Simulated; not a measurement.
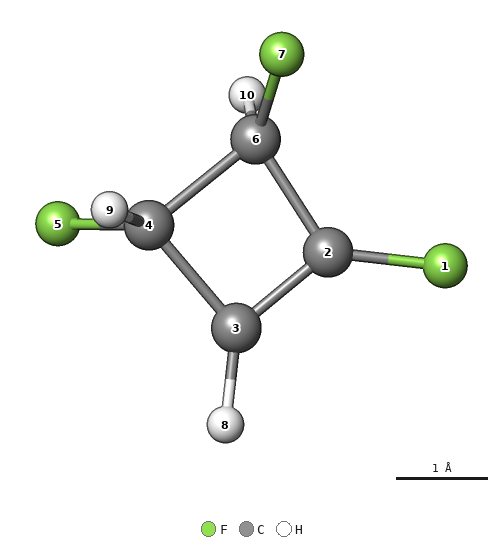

Fig. 1: The structure as given in the input (ball-and-stick view, seen at a tilt; atoms are numbered from 1 in the order of the input). Bond lengths as drawn: C–C 1.33 to 1.55 Å, C–F 1.31 to 1.38 Å and C–H 1.08 to 1.09 Å.

# Molecular dynamics, with input and output: C4H3F3 (part 1 of 3)

C4H3F3, computed with RKS BLYP-d4/6-31G*.

The geometry comes from this level: PBE0-D4/def2-TZVP. Figures and captions count atoms from 1; the log counts them from 0 in places.

## Input file
```yaml
crystal:
  periodic: [false, false, false]
  atoms:
    - {symbol: F, position_ang: [-0.061633, -0.935100, -2.217988]}
    - {symbol: C, position_ang: [-0.075048, -0.528680, -0.971324]}
    - {symbol: C, position_ang: [-0.284031, -1.132937, 0.194710]}
    - {symbol: C, position_ang: [0.064443, 0.120998, 0.946688]}
    - {symbol: F, position_ang: [-0.920318, 0.608910, 1.773304]}
    - {symbol: C, position_ang: [0.172183, 0.837259, -0.426126]}
    - {symbol: F, position_ang: [1.382409, 1.404669, -0.724937]}
    - {symbol: H, position_ang: [-0.585083, -2.119918, 0.512682]}
    - {symbol: H, position_ang: [1.004836, 0.115161, 1.501824]}
    - {symbol: H, position_ang: [-0.614459, 1.578338, -0.585833]}
basis:
  gaussian: {orbitals: "6-31G*"}
hamiltonian: {xc: {name: BLYP}, dispersion: d4}
md: {timestep: 1 fs, n_steps: 50, ensemble: nvt_nose_hoover, temperature: 1000, initial_velocities: maxwell_boltzmann, seed: 583}
```

Run on 4 threads of Arm Neoverse V2, 23 GiB of memory available, shared host.

Run as:
```bash
dft run in.yaml --threads 4 --pin off --events-out ev --progress --plain --max-ram 10444MiB
```

## Log
```
Functional definition: BLYP
  name "BLYP"
  cite "Becke, Phys. Rev. A 38, 3098 (1988) doi:10.1103/PhysRevA.38.3098"
  cite "Lee, Yang & Parr, Phys. Rev. B 37, 785 (1988) doi:10.1103/PhysRevB.37.785"
  parameter beta = 0.0042
  parameter a = 0.04918
  parameter b = 0.132
  parameter c = 0.2533
  parameter d = 0.349
  exchange = b88_x(beta = beta)
  correlation = lyp_c(a = a, b = b, c = c, d = d)
1164 factors; their error is unknown
mean field evaluation 1: about -12336.9639 eV, gradient 5.1e1 eV
mean field evaluation 2: about -12331.3241 eV, gradient 6.8e1 eV
mean field evaluation 4: about -12342.4905 eV, gradient 3.2e0 eV
mean field evaluation 8: about -12342.3896 eV, gradient 5.6e-1 eV
mean field evaluation 16: about -12342.3903 eV, gradient 4.6e-4 eV
mean field -12342.39025067 eV, -453.5744757394 hartree, gradient 1.3e-5 eV, S^2 0.000000; 0 other end points of the search recorded, 0 dependent functions left out
the calculation of the forces begins
reference -12342.39046851 eV, -453.5744837448 hartree; 27, 27 occupied and 84, 84 virtual orbitals, 1164 factors
md step     0: t =     0.00 fs  T =  1000.0 K  F+E_penalty+E_count = -12342.83829262 eV  E_kin = 1.034080 eV  conserved = -12341.80421263 eV  (30 SCF iters)
these checks for a lower state are left out or cut short: starts, cluster_reference, orbital_swaps, neighbouring_geometries, increment
1164 factors; their error is unknown
mean field -12342.30559570 eV, -453.5713647267 hartree, gradient 1.2e-5 eV, S^2 0.000000; 0 other end points of the search recorded, 0 dependent functions left out
the calculation of the forces begins
reference -12342.30581357 eV, -453.5713727334 hartree; 27, 27 occupied and 84, 84 virtual orbitals, 1164 factors
md step     1: t =     1.00 fs  T =   921.0 K  F+E_penalty+E_count = -12342.75456464 eV  E_kin = 0.952396 eV  conserved = -12341.80217004 eV  (33 SCF iters, 5 dispersion substeps)
[... from here on the SCF iterations and repeated set-up lines of each step are left out, up to the last step ...]
md step     2: t =     2.00 fs  T =   801.0 K  F+E_penalty+E_count = -12342.62825193 eV  E_kin = 0.828283 eV  conserved = -12341.79998724 eV  (33 SCF iters, 5 dispersion substeps)
md step     3: t =     3.00 fs  T =   670.1 K  F+E_penalty+E_count = -12342.49275136 eV  E_kin = 0.692925 eV  conserved = -12341.79988866 eV  (33 SCF iters, 5 dispersion substeps)
md step     4: t =     4.00 fs  T =   535.7 K  F+E_penalty+E_count = -12342.35366292 eV  E_kin = 0.553908 eV  conserved = -12341.79989363 eV  (33 SCF iters, 5 dispersion substeps)
md step     5: t =     5.00 fs  T =   402.3 K  F+E_penalty+E_count = -12342.21384016 eV  E_kin = 0.416020 eV  conserved = -12341.79806247 eV  (33 SCF iters, 5 dispersion substeps)
md step     6: t =     6.00 fs  T =   295.2 K  F+E_penalty+E_count = -12342.10058871 eV  E_kin = 0.305265 eV  conserved = -12341.79568607 eV  (34 SCF iters, 5 dispersion substeps)
md step     7: t =     7.00 fs  T =   246.8 K  F+E_penalty+E_count = -12342.04945151 eV  E_kin = 0.255256 eV  conserved = -12341.79469077 eV  (34 SCF iters, 5 dispersion substeps)
md step     8: t =     8.00 fs  T =   271.3 K  F+E_penalty+E_count = -12342.07558707 eV  E_kin = 0.280504 eV  conserved = -12341.79574589 eV  (34 SCF iters, 5 dispersion substeps)
md step     9: t =     9.00 fs  T =   353.2 K  F+E_penalty+E_count = -12342.16258007 eV  E_kin = 0.365220 eV  conserved = -12341.79827345 eV  (34 SCF iters, 5 dispersion substeps)
md step    10: t =    10.00 fs  T =   456.4 K  F+E_penalty+E_count = -12342.27141958 eV  E_kin = 0.471940 eV  conserved = -12341.80077131 eV  (33 SCF iters, 5 dispersion substeps)
md step    11: t =    11.00 fs  T =   545.8 K  F+E_penalty+E_count = -12342.36407446 eV  E_kin = 0.564373 eV  conserved = -12341.80151756 eV  (33 SCF iters, 5 dispersion substeps)
md step    12: t =    12.00 fs  T =   609.3 K  F+E_penalty+E_count = -12342.42817775 eV  E_kin = 0.630037 eV  conserved = -12341.80061600 eV  (33 SCF iters, 5 dispersion substeps)
md step    13: t =    13.00 fs  T =   654.3 K  F+E_penalty+E_count = -12342.47385064 eV  E_kin = 0.676548 eV  conserved = -12341.80055149 eV  (32 SCF iters, 5 dispersion substeps)
md step    14: t =    14.00 fs  T =   679.2 K  F+E_penalty+E_count = -12342.50010460 eV  E_kin = 0.702331 eV  conserved = -12341.80188723 eV  (32 SCF iters, 5 dispersion substeps)
md step    15: t =    15.00 fs  T =   667.7 K  F+E_penalty+E_count = -12342.48758560 eV  E_kin = 0.690414 eV  conserved = -12341.80220469 eV  (32 SCF iters, 5 dispersion substeps)
md step    16: t =    16.00 fs  T =   615.2 K  F+E_penalty+E_count = -12342.43084263 eV  E_kin = 0.636172 eV  conserved = -12341.80062584 eV  (33 SCF iters, 5 dispersion substeps)
md step    17: t =    17.00 fs  T =   542.1 K  F+E_penalty+E_count = -12342.35220546 eV  E_kin = 0.560526 eV  conserved = -12341.79851410 eV  (32 SCF iters, 5 dispersion substeps)
md step    18: t =    18.00 fs  T =   477.3 K  F+E_penalty+E_count = -12342.28319010 eV  E_kin = 0.493598 eV  conserved = -12341.79725020 eV  (52 SCF iters, 5 dispersion substeps)
md step    19: t =    19.00 fs  T =   439.2 K  F+E_penalty+E_count = -12342.24303534 eV  E_kin = 0.454169 eV  conserved = -12341.79731523 eV  (33 SCF iters, 5 dispersion substeps)
md step    20: t =    20.00 fs  T =   426.9 K  F+E_penalty+E_count = -12342.23054419 eV  E_kin = 0.441438 eV  conserved = -12341.79835390 eV  (33 SCF iters, 5 dispersion substeps)
md step    21: t =    21.00 fs  T =   426.5 K  F+E_penalty+E_count = -12342.23013381 eV  E_kin = 0.441053 eV  conserved = -12341.79916843 eV  (33 SCF iters, 5 dispersion substeps)
md step    22: t =    22.00 fs  T =   428.7 K  F+E_penalty+E_count = -12342.23077600 eV  E_kin = 0.443355 eV  conserved = -12341.79840243 eV  (34 SCF iters, 5 dispersion substeps)
md step    23: t =    23.00 fs  T =   444.3 K  F+E_penalty+E_count = -12342.24434203 eV  E_kin = 0.459399 eV  conserved = -12341.79689127 eV  (34 SCF iters, 5 dispersion substeps)
md step    24: t =    24.00 fs  T =   490.3 K  F+E_penalty+E_count = -12342.29150201 eV  E_kin = 0.507056 eV  conserved = -12341.79748456 eV  (32 SCF iters, 5 dispersion substeps)
md step    25: t =    25.00 fs  T =   558.7 K  F+E_penalty+E_count = -12342.36339799 eV  E_kin = 0.577784 eV  conserved = -12341.79993343 eV  (32 SCF iters, 5 dispersion substeps)
md step    26: t =    26.00 fs  T =   618.7 K  F+E_penalty+E_count = -12342.42515604 eV  E_kin = 0.639759 eV  conserved = -12341.80121210 eV  (32 SCF iters, 5 dispersion substeps)
md step    27: t =    27.00 fs  T =   651.9 K  F+E_penalty+E_count = -12342.45715779 eV  E_kin = 0.674088 eV  conserved = -12341.80055272 eV  (33 SCF iters, 5 dispersion substeps)
md step    28: t =    28.00 fs  T =   665.5 K  F+E_penalty+E_count = -12342.46824826 eV  E_kin = 0.688157 eV  conserved = -12341.79935516 eV  (33 SCF iters, 5 dispersion substeps)
md step    29: t =    29.00 fs  T =   675.8 K  F+E_penalty+E_count = -12342.47654311 eV  E_kin = 0.698809 eV  conserved = -12341.79886202 eV  (33 SCF iters, 5 dispersion substeps)
md step    30: t =    30.00 fs  T =   689.9 K  F+E_penalty+E_count = -12342.48980325 eV  E_kin = 0.713397 eV  conserved = -12341.79948240 eV  (33 SCF iters, 5 dispersion substeps)
md step    31: t =    31.00 fs  T =   698.9 K  F+E_penalty+E_count = -12342.49845717 eV  E_kin = 0.722716 eV  conserved = -12341.80084885 eV  (33 SCF iters, 5 dispersion substeps)
md step    32: t =    32.00 fs  T =   684.5 K  F+E_penalty+E_count = -12342.48221798 eV  E_kin = 0.707785 eV  conserved = -12341.80161373 eV  (32 SCF iters, 5 dispersion substeps)
md step    33: t =    33.00 fs  T =   638.6 K  F+E_penalty+E_count = -12342.43144925 eV  E_kin = 0.660415 eV  conserved = -12341.80024588 eV  (33 SCF iters, 5 dispersion substeps)
md step    34: t =    34.00 fs  T =   581.2 K  F+E_penalty+E_count = -12342.36770388 eV  E_kin = 0.600963 eV  conserved = -12341.79787580 eV  (32 SCF iters, 5 dispersion substeps)
md step    35: t =    35.00 fs  T =   541.8 K  F+E_penalty+E_count = -12342.32512270 eV  E_kin = 0.560256 eV  conserved = -12341.79782572 eV  (33 SCF iters, 5 dispersion substeps)
md step    36: t =    36.00 fs  T =   522.6 K  F+E_penalty+E_count = -12342.30532734 eV  E_kin = 0.540364 eV  conserved = -12341.79970701 eV  (33 SCF iters, 5 dispersion substeps)
md step    37: t =    37.00 fs  T =   501.1 K  F+E_penalty+E_count = -12342.28199471 eV  E_kin = 0.518159 eV  conserved = -12341.80035053 eV  (33 SCF iters, 5 dispersion substeps)
md step    38: t =    38.00 fs  T =   467.4 K  F+E_penalty+E_count = -12342.24425985 eV  E_kin = 0.483303 eV  conserved = -12341.79920313 eV  (33 SCF iters, 5 dispersion substeps)
md step    39: t =    39.00 fs  T =   435.0 K  F+E_penalty+E_count = -12342.20767084 eV  E_kin = 0.449840 eV  conserved = -12341.79774496 eV  (33 SCF iters, 5 dispersion substeps)
md step    40: t =    40.00 fs  T =   423.9 K  F+E_penalty+E_count = -12342.19390629 eV  E_kin = 0.438333 eV  conserved = -12341.79712985 eV  (33 SCF iters, 5 dispersion substeps)
md step    41: t =    41.00 fs  T =   442.6 K  F+E_penalty+E_count = -12342.21217805 eV  E_kin = 0.457673 eV  conserved = -12341.79777529 eV  (33 SCF iters, 5 dispersion substeps)
md step    42: t =    42.00 fs  T =   481.2 K  F+E_penalty+E_count = -12342.25188881 eV  E_kin = 0.497550 eV  conserved = -12341.79949572 eV  (33 SCF iters, 5 dispersion substeps)
md step    43: t =    43.00 fs  T =   515.0 K  F+E_penalty+E_count = -12342.28637273 eV  E_kin = 0.532545 eV  conserved = -12341.80107842 eV  (33 SCF iters, 5 dispersion substeps)
md step    44: t =    44.00 fs  T =   523.4 K  F+E_penalty+E_count = -12342.29241039 eV  E_kin = 0.541228 eV  conserved = -12341.80067466 eV  (32 SCF iters, 5 dispersion substeps)
md step    45: t =    45.00 fs  T =   511.6 K  F+E_penalty+E_count = -12342.27595508 eV  E_kin = 0.529079 eV  conserved = -12341.79866102 eV  (32 SCF iters, 5 dispersion substeps)
md step    46: t =    46.00 fs  T =   502.9 K  F+E_penalty+E_count = -12342.26431322 eV  E_kin = 0.520075 eV  conserved = -12341.79832875 eV  (33 SCF iters, 5 dispersion substeps)
md step    47: t =    47.00 fs  T =   500.9 K  F+E_penalty+E_count = -12342.26162929 eV  E_kin = 0.517952 eV  conserved = -12341.80010721 eV  (33 SCF iters, 5 dispersion substeps)
md step    48: t =    48.00 fs  T =   484.3 K  F+E_penalty+E_count = -12342.24283986 eV  E_kin = 0.500758 eV  conserved = -12341.80086626 eV  (32 SCF iters, 5 dispersion substeps)
md step    49: t =    49.00 fs  T =   442.1 K  F+E_penalty+E_count = -12342.19567428 eV  E_kin = 0.457158 eV  conserved = -12341.79957108 eV  (32 SCF iters, 5 dispersion substeps)
these checks for a lower state are left out or cut short: starts, cluster_reference, orbital_swaps, neighbouring_geometries, increment
1164 factors; their error is unknown
mean field -12341.70257749 eV, -453.5492042162 hartree, gradient 1.4e-5 eV, S^2 0.000000; 0 other end points of the search recorded, 0 dependent functions left out
the calculation of the forces begins
reference -12341.70279771 eV, -453.5492123092 hartree; 27, 27 occupied and 84, 84 virtual orbitals, 1164 factors
1164 factors; their error is unknown
mean field evaluation 416: about -12341.7026 eV, gradient 2.1e-2 eV
mean field -12341.70257749 eV, -453.5492042162 hartree, gradient 1.4e-5 eV, S^2 0.000000; 1 other end points of the search recorded, 0 dependent functions left out
the calculation of the forces begins
reference -12341.70279771 eV, -453.5492123092 hartree; 27, 27 occupied and 84, 84 virtual orbitals, 1164 factors
md step    50: t =    50.00 fs  T =   390.2 K  F+E_penalty+E_count = -12342.13796004 eV  E_kin = 0.403494 eV  conserved = -12341.79761493 eV  (53 SCF iters, 5 dispersion substeps)
```

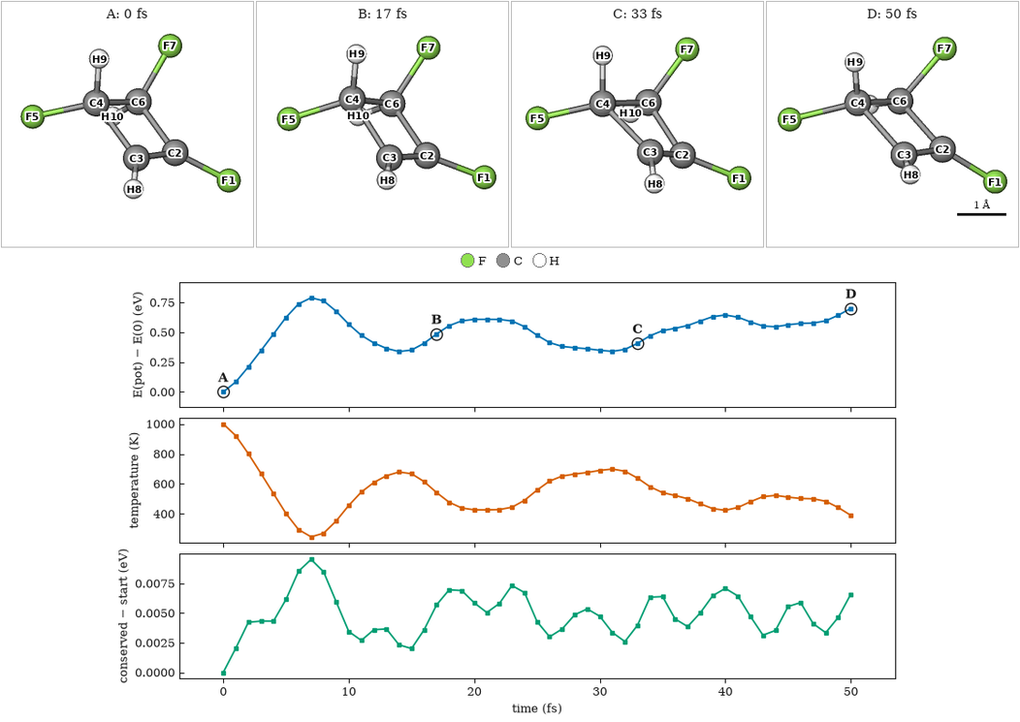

Fig. 2: Frames of the molecular dynamics (ball-and-stick, seen at a tilt) above the curves, on which the letters mark them. The trajectory kept here has 51 frames over 50 fs. The temperature starts at 1000 K, ranges from 247 to 1000 K and averages 544 K over the second half. The potential energy ends 0.700 eV above its first value. The conserved quantity stays within 0.0095 eV. After an unweighted best fit of the last frame on the first, the root-mean-square displacement is 0.21 Å.

```
Total energy: -12342.13818027 eV, -453.5652123230 hartree
Atom 0 at    -0.078172    -0.890973    -2.286063 Å, force     0.587127     0.213774     1.121246 eV/Å
Atom 1 at     0.015814    -0.518654    -0.974162 Å, force    -2.555509     0.589137     0.199289 eV/Å
Atom 2 at    -0.181867    -1.175100     0.213433 Å, force     0.603247     1.401146    -0.636078 eV/Å
Atom 3 at     0.025318     0.153581     1.006218 Å, force    -0.159439    -0.863590     1.172724 eV/Å
Atom 4 at    -1.052971     0.608968     1.903771 Å, force     0.858556    -0.533313    -1.520601 eV/Å
Atom 5 at     0.121956     0.934747    -0.401869 Å, force     1.165450    -0.788907    -0.018624 eV/Å
Atom 6 at     1.446073     1.292948    -0.870300 Å, force    -0.761058     0.564455     0.884896 eV/Å
Atom 7 at    -0.145016    -2.221033     0.529038 Å, force    -0.329809     0.137943    -0.037731 eV/Å
Atom 8 at     0.878161     0.033522     1.716091 Å, force     0.046253     0.751655    -0.684318 eV/Å
Atom 9 at    -0.551201     1.867039    -0.440301 Å, force     0.545181    -1.472300    -0.480803 eV/Å
Dipole moment:     0.005890    -0.188935     0.049830 e Å
```

## Trajectory as extended XYZ (Å, eV, eV/Å), 44 of the 51 frames kept, from step=0 to step=50
```
10
Properties=species:S:1:pos:R:3:forces:R:3 step=0 time_fs=0.0 energy=-12342.83829 temperature=1000.0
F    -0.0616   -0.9351   -2.2180    0.0119  -0.4326  -1.3320
C    -0.0750   -0.5287   -0.9713    0.0108   0.2770  -0.0736
C    -0.2840   -1.1329    0.1947   -0.1575  -0.7051   0.5827
C     0.0644    0.1210    0.9467    0.3085  -0.1342   0.2849
F    -0.9203    0.6089    1.7733   -0.7498   0.3834   0.6656
C     0.1722    0.8373   -0.4261   -0.3640   0.2251  -0.0811
F     1.3824    1.4047   -0.7249    0.9714   0.4698  -0.2717
H    -0.5851   -2.1199    0.5127   -0.0974  -0.3180   0.1083
H     1.0048    0.1152    1.5018    0.3701  -0.0022   0.1400
H    -0.6145    1.5783   -0.5858   -0.3040   0.2368  -0.0232
10
Properties=species:S:1:pos:R:3:forces:R:3 step=1 time_fs=1.0 energy=-12342.75456 temperature=921.0
F    -0.0587   -0.9299   -2.2176    0.0244  -0.3747  -1.0910
C    -0.0777   -0.5257   -0.9654   -0.0668   0.1060  -0.3247
C    -0.2856   -1.1259    0.2039   -0.1327  -1.1088   0.3540
C     0.0559    0.1214    0.9350    0.6880   0.0794   0.6730
F    -0.9136    0.6026    1.7625   -1.1800   0.5859   1.0275
C     0.1673    0.8344   -0.4094    0.2052   0.0916  -0.8457
F     1.3809    1.3988   -0.7271    1.0102   0.3777  -0.1272
H    -0.5564   -2.1127    0.5461   -0.1450  -0.3521   0.0574
H     1.0004    0.1527    1.4688    0.5963  -0.1550   0.3405
H    -0.5813    1.5749   -0.5912   -0.9997   0.7500  -0.0639
10
Properties=species:S:1:pos:R:3:forces:R:3 step=2 time_fs=2.0 energy=-12342.62825 temperature=801.0
F    -0.0558   -0.9249   -2.2177    0.0344  -0.3114  -0.8381
C    -0.0804   -0.5227   -0.9597   -0.1513  -0.0933  -0.5559
C    -0.2873   -1.1198    0.2134   -0.1236  -1.6172   0.1239
C     0.0479    0.1218    0.9239    1.2314   0.2831   1.2245
F    -0.9074    0.5967    1.7523   -1.5892   0.7828   1.3974
C     0.1627    0.8316   -0.3933    0.4985   0.2382  -1.7003
F     1.3798    1.3932   -0.7294    1.0209   0.2803   0.0158
H    -0.5291   -2.1089    0.5802   -0.1582  -0.2573  -0.0393
H     1.0017    0.1887    1.4390    0.6205  -0.3052   0.4342
H    -0.5577    1.5786   -0.5971   -1.3835   0.9999  -0.0622
```
